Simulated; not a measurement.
**Geometry relaxation of Ga15PbO24 (part 1 of 4)**

- system: Ga15PbO24 (defect cell, 40 atoms in the cell)
- method: DFT PBEsol, scalar-relativistic, plane waves, PAW, spin-polarised

The structure derives from a Materials Project entry. It belongs to a series of runs on one base structure; here: Pb_Ga, charge +0, atoms relaxed at the host's cell. Figures and captions count atoms from 1; the log counts them from 0 in places.

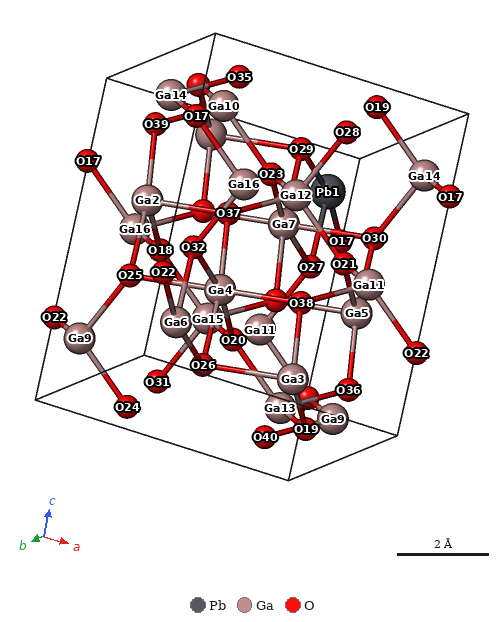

The input geometry (ball-and-stick view of the cell of the calculation, seen at an oblique angle; atoms are numbered from 1 in the order of the input). An atom can appear more than once, as a periodic image.

Summary

- outcome: converged
- electrons treated: 353
- free energy: −81374.9479 eV
- Fermi energy: 10.600 eV
- gap on the k-point mesh: none (metallic)
- net moment of the cell: 0.00 μB
- integrated absolute moment: 0.00 μB
- final volume: 422.39 Å³
- largest force (length of the vector) at the end: 0.014 eV/Å
- hardware: 8 threads of Arm Neoverse V2, 24 GiB of memory available, shared host
- wall time: 2 min (CPU time 15 min)
- peak memory: 3.6 GiB

Remarks

Warnings of the run: some starting moments were not kept. Spin–orbit coupling is left out, which matters for Pb.

The input
```yaml
crystal:
  lattice:
    - [4.7582719443, -1.5236598588, 5.647788817]
    - [6.1387134722, 4.5709795765, 0.0036360899]
    - [-1.3804415279, 6.0946394354, 5.6441527271]
  atoms:
    - { symbol: Pb, position: [0.8486630703, 0.8338731935, 0.8367608725], spin: 0.143 }
    - { symbol: Ga, position: [0.0986630703, 0.5838731935, 0.5867608725] }
    - { symbol: Ga, position: [0.5986630703, 0.0838731935, 0.0867608725] }
    - { symbol: Ga, position: [0.3486630703, 0.3338731935, 0.3367608725] }
    - { symbol: Ga, position: [0.9013369297, 0.4161268065, 0.4132391275] }
    - { symbol: Ga, position: [0.1513369297, 0.1661268065, 0.1632391275] }
    - { symbol: Ga, position: [0.6513369297, 0.6661268065, 0.6632391275] }
    - { symbol: Ga, position: [0.4013369297, 0.9161268065, 0.9132391275] }
    - { symbol: Ga, position: [0.0344139709, 0.7845495746, 0.1701913118] }
    - { symbol: Ga, position: [0.2844139709, 0.5345495746, 0.9201913118] }
    - { symbol: Ga, position: [0.7844139709, 0.0345495746, 0.4201913118] }
    - { symbol: Ga, position: [0.5344139709, 0.2845495746, 0.6701913118] }
    - { symbol: Ga, position: [0.7155860291, 0.4654504254, 0.0798086882] }
    - { symbol: Ga, position: [0.9655860291, 0.2154504254, 0.8298086882] }
    - { symbol: Ga, position: [0.4655860291, 0.7154504254, 0.3298086882] }
    - { symbol: Ga, position: [0.2155860291, 0.9654504254, 0.5798086882] }
    - { symbol: O, position: [0.9998582828, 0.0076739678, 0.7442090948], spin: 0.143 }
    - { symbol: O, position: [0.2498582828, 0.7576739678, 0.4942090948] }
    - { symbol: O, position: [0.7498582828, 0.2576739678, 0.9942090948] }
    - { symbol: O, position: [0.4998582828, 0.5076739678, 0.2442090948] }
    - { symbol: O, position: [0.7501417172, 0.2423260322, 0.5057909052] }
    - { symbol: O, position: [0.0001417172, 0.9923260322, 0.2557909052] }
    - { symbol: O, position: [0.5001417172, 0.4923260322, 0.7557909052] }
    - { symbol: O, position: [0.2501417172, 0.7423260322, 0.0057909052] }
    - { symbol: O, position: [0.0886993336, 0.56485855, 0.3485309209] }
    - { symbol: O, position: [0.3386993336, 0.31485855, 0.0985309209] }
    - { symbol: O, position: [0.8386993336, 0.81485855, 0.5985309209], spin: 0.143 }
    - { symbol: O, position: [0.5886993336, 0.06485855, 0.8485309209], spin: 0.143 }
    - { symbol: O, position: [0.6613006664, 0.68514145, 0.9014690791], spin: 0.143 }
    - { symbol: O, position: [0.9113006664, 0.43514145, 0.6514690791] }
    - { symbol: O, position: [0.4113006664, 0.93514145, 0.1514690791] }
    - { symbol: O, position: [0.1613006664, 0.18514145, 0.4014690791] }
    - { symbol: O, position: [0.4287499233, 0.9017975922, 0.6808392867] }
    - { symbol: O, position: [0.6787499233, 0.6517975922, 0.4308392867] }
    - { symbol: O, position: [0.1787499233, 0.1517975922, 0.9308392867] }
    - { symbol: O, position: [0.9287499233, 0.4017975922, 0.1808392867] }
    - { symbol: O, position: [0.3212500767, 0.3482024078, 0.5691607133] }
    - { symbol: O, position: [0.5712500767, 0.0982024078, 0.3191607133] }
    - { symbol: O, position: [0.0712500767, 0.5982024078, 0.8191607133], spin: 0.143 }
    - { symbol: O, position: [0.8212500767, 0.8482024078, 0.0691607133], spin: 0.143 }
  host:
    lattice:
      - [6.1387134722, -1.5236598588, 0.0036360899]
      - [6.1387134722, 1.5236598588, 0.0036360899]
      - [-1.3804415279, 0.0, 5.6441527271]
    atoms:
      - { symbol: Ga, position: [0.3412681319, 0.3412681319, 0.6854239428] }
      - { symbol: Ga, position: [0.6587318681, 0.6587318681, 0.3145760572] }
      - { symbol: Ga, position: [0.9094817728, 0.9094817728, 0.2046052827] }
      - { symbol: Ga, position: [0.0905182272, 0.0905182272, 0.7953947173] }
      - { symbol: O, position: [0.5037661253, 0.5037661253, 0.7440673777] }
      - { symbol: O, position: [0.4962338747, 0.4962338747, 0.2559326223] }
      - { symbol: O, position: [0.8267789418, 0.8267789418, 0.4372302546] }
      - { symbol: O, position: [0.1732210582, 0.1732210582, 0.5627697454] }
      - { symbol: O, position: [0.1652737577, 0.1652737577, 0.10958921] }
      - { symbol: O, position: [0.8347262423, 0.8347262423, 0.89041079] }
basis:
  ecutwfc: 420
  xc_grid: 2
kpoints:
  mp_grid: { grid: [2, 2, 2], shift: [0.5, 0.5, 0.5] }
hamiltonian:
  xc: pbesol
scf:
  occupations: { method: gaussian, width: 0.02 }
  lower_state_search: "off"
output:
  forces: true
  stress: false
  eigenvalues: true
  populations: true
  charged_corrections:
    defect_position: [0.84866307, 0.83387319, 0.83676087]
    epsilon:
      - [11.0639, 0.0, -0.7599]
      - [0.0, 10.9229, 0.0]
      - [-0.7599, 0.0, 13.5993]
magnetization:
  spin_polarized: true
relax:
  adjacent_minimum: "off"
  f_tol: 0.03
  max_steps: 40
```

Launch command:
```bash
dft run input.yaml --threads 8 --pin off --max-ram 16384MiB --backend cpu --events-out ev --progress --plain --runs-dir out
```

What the program printed
```
Engine: dft, aarch64-unknown-linux-gnu
Pseudopotentials: kind: paw
Pseudopotential: Pb, paw, valence charge 14, recommended cutoff 420 eV (normal), Pb.paw
Pseudopotential: Ga, paw, valence charge 13, recommended cutoff 420 eV (normal), Ga.paw
Pseudopotential: O, paw, valence charge 6, recommended cutoff 420 eV (normal), O.paw
Functional definition: PBEsol
  exchange = pbesol_x
  correlation = pbesol_c
Crystal: 40 atoms, lattice volume = 422.393 Å³
Basis set: ecut = 420 eV, 8239 PW (Γ), exchange–correlation on 108×108×120 points (8 copies of the dense FFT grid, shifted against one another)
Bands: 218, of which v1, the nominal top of the filled ones, is band 177 counted from 1 (176 counted from 0)
Symmetry: 1 space group operations
Space group: P1 (ITA 1), of the structure as read, at distance tolerance 7.5e-5 Å
Magnetic group: BNS 1.1 (UNI 1), of the structure as read, at distance tolerance 7.5e-5 Å
k-points: 4 of 8 (time reversal used)
Non-local potential: Pb, projectors of the file, l = 0: 2, l = 1: 2, l = 2: 2, l = 3: 2
Non-local potential: Ga, projectors of the file, l = 0: 2, l = 1: 2, l = 2: 3, l = 3: 1
Non-local potential: O, projectors of the file, l = 0: 2, l = 1: 2, l = 2: 1
PAW form: soft (Blöchl's): semilocal exchange-correlation on the pseudo side does not see the compensation charge
PAW frozen core: Pb, regenerated for the run's functional, and the local potential with it (the file was generated under x = pbe(κ = 0.804, μ = 0.2195149727645171), c = pbe(β = 0.06672455060314922))
PAW frozen core: Ga, regenerated for the run's functional, and the local potential with it (the file was generated under x = pbe(κ = 0.804, μ = 0.2195149727645171), c = pbe(β = 0.06672455060314922))
PAW frozen core: O, regenerated for the run's functional, and the local potential with it (the file was generated under x = pbe(κ = 0.804, μ = 0.2195149727645171), c = pbe(β = 0.06672455060314922))
PAW one-centre angular grid: Pb, 590 points (default); XC on 64 Gauss nodes
PAW one-centre angular grid: Ga, 590 points (default); XC on 64 Gauss nodes
PAW one-centre angular grid: O, 110 points (default); XC on 64 Gauss nodes
Initial density: superposition of atomic densities (chi_scale 0.1, normalization cell, long waves kept (reshape's long-wave potential 0.16 eV rms))
Starting moments: Σ|m| = 1.001 μB on 7 of 40 sites
Initial wavefunctions: pseudopotential atomic-orbital guess
Functional: x = pbesol(κ = 0.804, μ = 0.12345679012345678), c = pbesol(β = 0.046)
SCF iter   1: F=—  HF=-81381.687387 eV  |F-HF|=—  |Δ(HF+E_count)|=         —  Δρ=5.26e-2 (↑5.18e-2 ↓5.26e-2)  dr2=2.55e1  dr2_m=8.93e-2  M=0.000 μB ∫|m|=0.206 μB  β_m=0.30  ethr=3.10e-3  ⟨swp⟩=6.2  Hψ=6657  notcnv=0  defer=14
preconditioner: auto → Resta (q_TF=auto, 2.648 Å⁻¹)  ε∞=4.2  [insulator: Δε(μ)=0.224 eV  Ē_g=18.839 eV  σ=0.020 eV  W_gap=1.00  n_scr=130 (ndim 8)  ℏωp=33.9 eV  f_vac=0.000  D(μ)=0.00/eV (n_scr^D=0)  ε∞_Penn≈4.2]
spin=Collinear: Resta preconditioning applied to the charge; magnetization (m = ρ↑ − ρ↓) channel mixes plain (no charge-response kernel on spin).
SCF iter   2: F=—  HF=-81376.426982 eV  |F-HF|=—  |Δ(HF+E_count)|=    5.26e0  Δρ=3.43e-2 (↑3.38e-2 ↓3.43e-2)  dr2=1.08e1  dr2_m=4.91e-2  M=0.000 μB ∫|m|=0.158 μB  β_m=0.30  ethr=3.10e-3  ⟨swp⟩=4.0  Hψ=3395  notcnv=0  defer=283
SCF iter   3: F=—  HF=-81372.740529 eV  |F-HF|=—  |Δ(HF+E_count)|=    3.69e0  Δρ=9.69e-3 (↑9.69e-3 ↓9.43e-3)  dr2=8.11e-1  dr2_m=2.69e-2  M=0.000 μB ∫|m|=0.123 μB  β_m=0.30  ethr=3.06e-3  ⟨swp⟩=4.1  Hψ=2747  notcnv=0  defer=283
SCF iter   4: F=—  HF=-81372.326363 eV  |F-HF|=—  |Δ(HF+E_count)|=   4.14e-1  Δρ=3.96e-3 (↑3.96e-3 ↓3.43e-3)  dr2=8.80e-2  dr2_m=1.50e-2  M=0.000 μB ∫|m|=0.095 μB  β_m=0.30  ethr=2.30e-4  ⟨swp⟩=3.4  Hψ=3319  notcnv=0  defer=274
SCF iter   5: F=—  HF=-81372.381374 eV  |F-HF|=—  |Δ(HF+E_count)|=   5.50e-2  Δρ=2.64e-3 (↑2.60e-3 ↓2.64e-3)  dr2=3.64e-2  dr2_m=8.39e-3  M=0.000 μB ∫|m|=0.074 μB  β_m=0.30  ethr=2.49e-5  ⟨swp⟩=2.9  Hψ=2782  notcnv=0  defer=274
SCF iter   6: F=—  HF=-81372.399658 eV  |F-HF|=—  |Δ(HF+E_count)|=   1.83e-2  Δρ=1.56e-3 (↑1.30e-3 ↓1.56e-3)  dr2=9.29e-3  dr2_m=4.75e-3  M=0.000 μB ∫|m|=0.057 μB  β_m=0.30  ethr=1.03e-5  ⟨swp⟩=2.6  Hψ=2736  notcnv=0  defer=274
SCF iter   7: F=—  HF=-81372.402890 eV  |F-HF|=—  |Δ(HF+E_count)|=   3.23e-3  Δρ=8.95e-4 (↑8.66e-4 ↓8.95e-4)  dr2=8.51e-4  dr2_m=2.69e-3  M=0.000 μB ∫|m|=0.045 μB  β_m=0.30  ethr=2.63e-6  ⟨swp⟩=2.0  Hψ=2863  notcnv=0  defer=274
Mixer restart at iter 7: flushing history
spin-set hold released at iteration 7 (site moments contracting): the magnetisation degrees of freedom join the quasi-Newton model from the next iteration; the mixer history was flushed
SCF iter   8: F=—  HF=-81372.403784 eV  |F-HF|=—  |Δ(HF+E_count)|=   8.94e-4  Δρ=6.76e-4 (↑6.34e-4 ↓6.76e-4)  dr2=3.09e-4  dr2_m=1.54e-3  M=0.000 μB ∫|m|=0.035 μB  β_m=0.65  ethr=2.41e-7  ⟨swp⟩=2.1  Hψ=2769  notcnv=0  defer=274
SCF iter   9: F=—  HF=-81372.405244 eV  |F-HF|=—  |Δ(HF+E_count)|=   1.46e-3  Δρ=2.32e-4 (↑2.32e-4 ↓1.65e-4)  dr2=3.51e-4  dr2_m=4.70e-5  M=0.000 μB ∫|m|=0.008 μB  β_m=0.59  ethr=8.76e-8  ⟨swp⟩=3.0  Hψ=3245  notcnv=0  defer=274
iter 10 did not close the SCF: its close was put off for a magnetic moment that had not settled (scf_convergence_deferred on its scf_iter line)
SCF iter  10: F=-81372.405188 eV  HF=-81372.405188 eV  |F-HF|=1.58e-7  |Δ(HF+E_count)|=   5.62e-5  Δρ=4.22e-5 (↑4.14e-5 ↓4.22e-5)  dr2=1.26e-5  dr2_m=3.15e-6  M=0.000 μB ∫|m|=0.003 μB  β_m=0.67  ethr=6.37e-9  ⟨swp⟩=14.5  Hψ=12058  notcnv=0
iter 11 did not close the SCF: its close was put off for a magnetic moment that had not settled (scf_convergence_deferred on its scf_iter line)
SCF iter  11: F=-81372.405191 eV  HF=-81372.405190 eV  |F-HF|=9.11e-7  |Δ(HF+E_count)|=   2.31e-6  Δρ=1.47e-5 (↑1.47e-5 ↓1.37e-5)  dr2=1.94e-6  dr2_m=3.10e-7  M=0.000 μB ∫|m|=0.001 μB  β_m=0.75  ethr=3.56e-9  ⟨swp⟩=3.2  Hψ=6375  notcnv=0
SCF iter  12: F=-81372.405192 eV  HF=-81372.405192 eV  |F-HF|=1.73e-8  |Δ(HF+E_count)|=   1.54e-6  Δρ=5.98e-6 (↑5.98e-6 ↓5.72e-6)  dr2=4.33e-7  dr2_m=1.84e-8  M=0.000 μB ∫|m|=0.000 μB  ethr=5.49e-10  ⟨swp⟩=3.0  Hψ=5726  notcnv=0
WARN: the starting moments were not kept: the SCF closed with an absolute magnetisation of 2.3e-4 μB, where they sum to 1.001 μB in size (7 sites). That is at most 0.1 of that sum. Measured as dr2_m measures the in/out step, that magnetisation stands 3.8e-9 eV from none, at or under the dr2_threshold of 2.3e-5 eV: it is no larger than a step whose dr2_m would equal this threshold. The system may hold no moment; this SCF shows only that its start led to no more than that. To try another start: raise the starting moments (crystal.atoms[].spin, magnetization.per_species, magnetization.initial_magnetization, or on a non-collinear deck that types none of these the spinor_matrix: blocks that start its atoms; where the total moment is fixed, keep their sum and leave initial_magnetization as it is; typed ones take the place of any that the run laid by itself, positive ones on a crystal's lanthanoids without a Hubbard term where scf.initial_density.shell_occupations: [] is typed) or, if the notice of its spin-set hold's release reads "site moments contracting" or "site moments show no strong build", lengthen the hold (scf.mixing.spin_hold: { on: { confirm: 4 } }). Each may lead to a state that holds a moment. A second SCF, from the converged charge density, with the starting moments and any scf.initial_density.shell_occupations laid on it anew, would have followed, and was not run: the deck does not ask for one (magnetization.retry_lost_moments is false, the default). To let it run, set magnetization.retry_lost_moments: true and run the deck again, where that key's refused combinations let it; where memory then withholds it, that run's warning says so.
SCF 1 converged in 12 iterations: F = -81372.405192 eV  dr2 = 4.33e-7
  greatest PAW one-centre occupation: 0.998 electrons in one spin orbital (limit 2), on the Ga atom at site 1 (counted from 0), in its partial waves of l = 2
relax step   1: F+E_penalty+E_count = -81372.40519201 eV  Δ(F+E_penalty+E_count) = +0.000e0 eV  max|allowed force component| = 4.135e0 eV/Å  Δτ_max = 0.0000 Å  (12 SCF iters, dr2 threshold 2.25e-5 eV, accepted)
Initial density: handed on by an earlier stage of this run
Starting moments: Σ|m| = 1.001 μB on 7 of 40 sites; this step starts from the density that it was given
Initial wavefunctions: those handed on with the density
iter 1 solved again at ethr=1.39e-4 eV; its pass at ethr=3.10e-3 eV (dr2=4.89e-1 eV) is discarded
SCF iter   1: F=—  HF=-81374.538816 eV  |F-HF|=—  |Δ(HF+E_count)|=         —  Δρ=9.22e-3 (↑9.22e-3 ↓9.10e-3)  dr2=4.89e-1  dr2_m=6.35e-3  M=-0.000 μB ∫|m|=0.032 μB  β_m=0.30  ethr=1.39e-4  ⟨swp⟩=2.0  Hψ=8162  notcnv=0  defer=268
preconditioner: auto → Resta (q_TF=auto, 2.648 Å⁻¹)  ε∞=4.7  [insulator: Δε(μ)=0.117 eV  Ē_g=17.757 eV  σ=0.020 eV  W_gap=1.00  n_scr=130 (ndim 8)  ℏωp=33.9 eV  f_vac=0.006  D(μ)=0.00/eV (n_scr^D=0)  ε∞_Penn≈4.7]
spin=Collinear: Resta preconditioning applied to the charge; magnetization (m = ρ↑ − ρ↓) channel mixes plain (no charge-response kernel on spin).
SCF iter   2: F=—  HF=-81374.464604 eV  |F-HF|=—  |Δ(HF+E_count)|=   7.42e-2  Δρ=6.53e-3 (↑6.53e-3 ↓6.45e-3)  dr2=2.56e-1  dr2_m=3.40e-3  M=-0.000 μB ∫|m|=0.025 μB  β_m=0.65  ethr=1.39e-4  ⟨swp⟩=2.0  Hψ=1532  notcnv=0  defer=268
SCF iter   3: F=—  HF=-81374.408315 eV  |F-HF|=—  |Δ(HF+E_count)|=   5.63e-2  Δρ=6.83e-4 (↑6.83e-4 ↓6.66e-4)  dr2=7.17e-3  dr2_m=3.53e-5  M=-0.000 μB ∫|m|=0.003 μB  β_m=0.70  ethr=7.24e-5  ⟨swp⟩=3.2  Hψ=2810  notcnv=0  defer=270
SCF iter   4: F=—  HF=-81374.408765 eV  |F-HF|=—  |Δ(HF+E_count)|=   4.50e-4  Δρ=3.53e-4 (↑3.53e-4 ↓3.52e-4)  dr2=2.43e-3  dr2_m=5.14e-6  M=-0.000 μB ∫|m|=0.001 μB  β_m=0.78  ethr=2.03e-6  ⟨swp⟩=2.0  Hψ=3282  notcnv=0  defer=272
SCF iter   5: F=—  HF=-81374.408457 eV  |F-HF|=—  |Δ(HF+E_count)|=   3.08e-4  Δρ=1.90e-4 (↑1.90e-4 ↓1.89e-4)  dr2=4.59e-4  dr2_m=1.22e-8  M=0.000 μB ∫|m|=0.000 μB  β_m=0.76  ethr=6.88e-7  ⟨swp⟩=2.0  Hψ=2867  notcnv=0  defer=272
SCF iter   6: F=-81374.408360 eV  HF=-81374.408387 eV  |F-HF|=2.71e-5  |Δ(HF+E_count)|=   6.96e-5  Δρ=6.25e-5 (↑6.25e-5 ↓6.21e-5)  dr2=5.40e-5  dr2_m=2.12e-8  M=0.000 μB ∫|m|=0.000 μB  ethr=2.83e-8  ⟨swp⟩=11.5  Hψ=9665  notcnv=0
the starting moments were not kept: the SCF closed with an absolute magnetisation of 8.9e-5 μB, where they sum to 1.001 μB in size (7 sites). That is at most 0.1 of that sum. Measured as dr2_m measures the in/out step, that magnetisation stands 6.2e-10 eV from none, at or under the dr2_threshold of 1.0e-4 eV: it is no larger than a step whose dr2_m would equal this threshold.
SCF 2 converged in 6 iterations: F = -81374.408360 eV  dr2 = 5.40e-5
[... from here on the iterations of each SCF are left out, up to the last one ...]
```
